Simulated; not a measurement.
# A series of single points on CdAg

System: CdAg (P4/mmm, 2 atoms in the cell).
Method: DFT r2SCAN, scalar-relativistic, plane waves, PAW, no spin polarisation.

The 8 runs differ only in the geometry, by a strain of the cell at fixed fractional positions. Against run 4, the strain is εzz = η. The structure derives from an entry of the Crystallography Open Database.

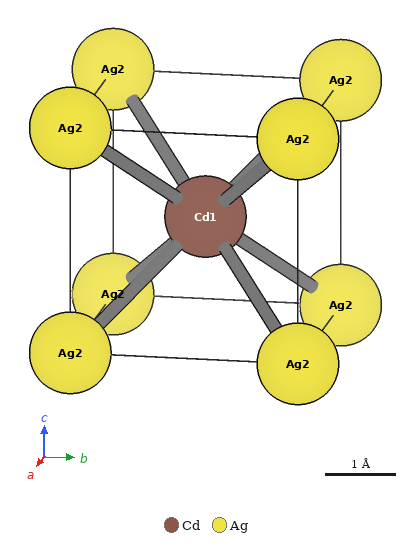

Figure 1. The structure of run 4 (ball-and-stick view of the cell of the calculation, seen slightly off an axis; atoms are numbered from 1 in the order of the input). An atom can appear more than once, as a periodic image.

### Input of run 4
```yaml
crystal:
  lattice:
    - [3.33, 0.0, 0.0]
    - [0.0, 3.33, 0.0]
    - [0.0, 0.0, 3.34665]
  atoms:
    - { symbol: Cd, position: [0.5, 0.5, 0.5] }
    - { symbol: Ag, position: [0.0, 0.0, 0.0] }
basis:
  ecutwfc: 500
kpoints:
  mp_grid: { grid: [14, 14, 14] }
hamiltonian:
  xc: r2scan
scf:
  occupations: { method: gaussian, width: 0.15 }
output:
  forces: true
  stress: true
  eigenvalues: true
```

Command:
```bash
dft run input.yaml --threads 1 --pin off --max-ram 2560MiB --backend cpu --events-out ev --progress --plain --runs-dir out
```

Lattice vectors (Å) and fractional positions of run 4:
```
   3.330000    0.000000    0.000000
   0.000000    3.330000    0.000000
   0.000000    0.000000    3.346650
Cd  0.500000  0.500000  0.500000
Ag  0.000000  0.000000  0.000000
```

Run 3 differs from it as follows:
```diff
-    - [0.0, 0.0, 3.34665]
+    - [0.0, 0.0, 3.31335]
```

### Results, with one run withheld

| run | strain parameter η (%) | free energy per atom, from the lowest run given (meV) | pressure (GPa) |
| --- | --- | --- | --- |
| 1 | −1.9900 | 4.16 | 2.63 |
| 2 | −1.4925 | 2.69 | 2.11 |
| 3 | −0.9950 | ? | ? |
| 4 | 0.0000 | 0.24 | 0.67 |
| 5 | 0.4975 | 0.00 | 0.23 |
| 6 | 0.9950 | 0.01 | −0.19 |
| 7 | 1.2438 | 0.11 | −0.40 |
| 8 | 1.4925 | 0.26 | −0.61 |

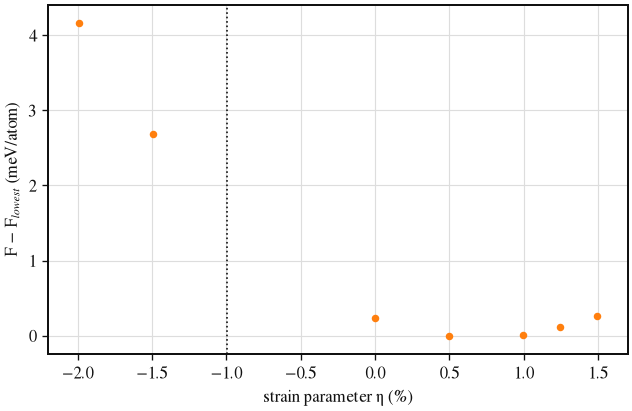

Figure 2. Free energy per atom of the runs given; the dotted line marks run 3.

What should run 3 give?

A cubic polynomial in the coordinate, fitted to the 7 runs given, misses them by under 0.01 meV per atom. With x = η − 0.1066, it reads F = 0.16484 − 0.6324 x + 0.54592 x² − 0.029167 x³ (meV per atom). At run 3 it gives 1.56 meV per atom, and the run itself gives 1.56. The fit has its minimum at η = 0.7155 %.

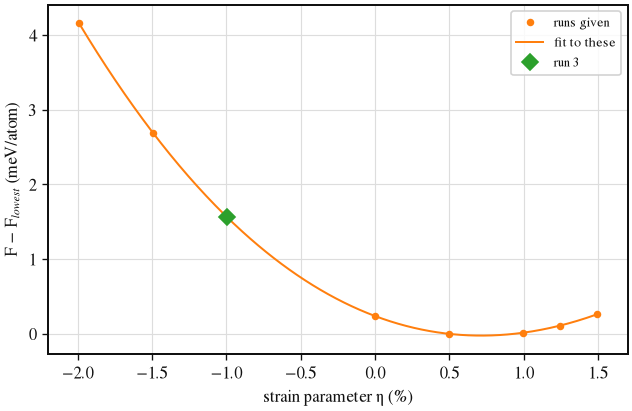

Figure 3. The fit and the withheld run.

### Output, shortened to warnings, some set-up lines, iterations and results (run 3)
```
Basis set: ecut = 500 eV, 925 PW (Γ), exchange–correlation on 100×100×100 points (64 copies of the dense FFT grid, shifted against one another)
Symmetry: 16 space group operations
k-points: 288 of 2744
Initial density: superposition of atomic densities (neutral atoms: chi_scale 0, normalization atom), corrected by the library's trained network
[...]
SCF iter   1: F=—  HF=-15872.259678 eV  |F-HF|=—  |Δ(HF+E_count)|=         —  Δρ=9.27e-3  dr2=3.13e-2  dr2_τ=9.04e-3  ethr=1.77e-3  ⟨swp⟩=5.0  Hψ=25786  notcnv=0
SCF iter   2: F=—  HF=-15872.254957 eV  |F-HF|=—  |Δ(HF+E_count)|=   4.72e-3  Δρ=4.72e-3  dr2=6.22e-3  dr2_τ=6.95e-4  ethr=8.02e-5  ⟨swp⟩=1.2  Hψ=9301  notcnv=0
SCF iter   3: F=—  HF=-15872.254288 eV  |F-HF|=—  |Δ(HF+E_count)|=   6.69e-4  Δρ=1.55e-3  dr2=7.78e-4  dr2_τ=4.44e-5  ethr=1.60e-5  ⟨swp⟩=2.0  Hψ=9917  notcnv=0
SCF iter   4: F=—  HF=-15872.254312 eV  |F-HF|=—  |Δ(HF+E_count)|=   2.38e-5  Δρ=3.82e-4  dr2=2.84e-5  dr2_τ=4.30e-6  ethr=2.00e-6  ⟨swp⟩=2.0  Hψ=8375  notcnv=0
SCF iter   5: F=—  HF=-15872.254373 eV  |F-HF|=—  |Δ(HF+E_count)|=   6.14e-5  Δρ=9.57e-5  dr2=2.72e-6  dr2_τ=1.50e-7  ethr=7.29e-8  ⟨swp⟩=2.0  Hψ=12146  notcnv=0
SCF iter   6: F=—  HF=-15872.254377 eV  |F-HF|=—  |Δ(HF+E_count)|=   4.10e-6  Δρ=3.66e-5  dr2=3.93e-7  dr2_τ=2.04e-8  ethr=6.97e-9  ⟨swp⟩=2.0  Hψ=10148  notcnv=0
SCF iter   7: F=-15872.254378 eV  HF=-15872.254378 eV  |F-HF|=1.18e-8  |Δ(HF+E_count)|=   3.25e-7  Δρ=9.48e-6  dr2=2.76e-8  dr2_τ=2.39e-9  ethr=2.56e-10  ⟨swp⟩=6.1  Hψ=28119  …
SCF 1 converged in 7 iterations: F = -15872.254378 eV  dr2 = 2.76e-8
SCF converged after 7 iterations
Free energy (F): -15872.254378 eV
Harris-Foulkes:  -15872.254378 eV  (|F-HF|=1.18e-8)
Internal energy: -15872.249776 eV  (E = F + TS)
E sigma→0 (E₀):  -15872.252077 eV
Entropy (-TS):   -0.004601 eV (-2.301 meV/atom)
Fermi energy:    16.953659 eV
--- Per-component energies (eV) ---
  E_band       = -644.352624
  E_kinetic    = 1033.622758
  E_local      = -4963.878691  (includes V_loc(G=0)·N_el)
  E_nonlocal   = 113.793891
  E_hartree    = 2315.646022
  E_xc         = -347.878461
  E_vxc        = -510.781615  (∫ρ·V_xc dr)
  E_paw        = -8026.340789  (= ΣΔE_a)
  E_vpaw       = -984.981674  (= ΣTr[D̂ρ^β])
  E_aug_tail   = 0.000076  (compensation charges beyond the density's cutoff)
  E_vtau       = 36.567853  (kinetic-family band-sum trace: ∫τ·v_τ [+ j·A + Jᵃ·Aᵃ] dr)
  E_ewald      = -5996.140501
  E_core_change = -1.074081  (= ΣΔE_core)
  E_smearing   = -0.004601  (= −TS)
  E_closure    = -0.000000  (closes the sum)
  Σ components = -15872.254378   (vs F -15872.254378, Δ=0.00e0)
--- Forces (eV/Å), atoms counted from 1 ---
  atom   1  Cd     0.00000000    -0.00000000     0.00000000
  atom   2  Ag     0.00000000     0.00000000     0.00000000
  max |Σ_I F_I| component: 3.79e-29 eV/Å
--- Stress (GPa, compression-positive) ---
        1.582700       0.000000       0.000000
        0.000000       1.582700       0.000000
        0.000000       0.000000       1.679405
  P = ⅓ Tr σ = 1.6149 GPa (16.149 kbar)
```

Timing: 8 timed runs behind this (r2SCAN single point; inputs of 2 atoms) needed 15 to 23 s of wall time each (median 19 s), on one thread of virtual AMD Turin (Zen 5). The hosts were shared, so the times are rough. The program was a development build.
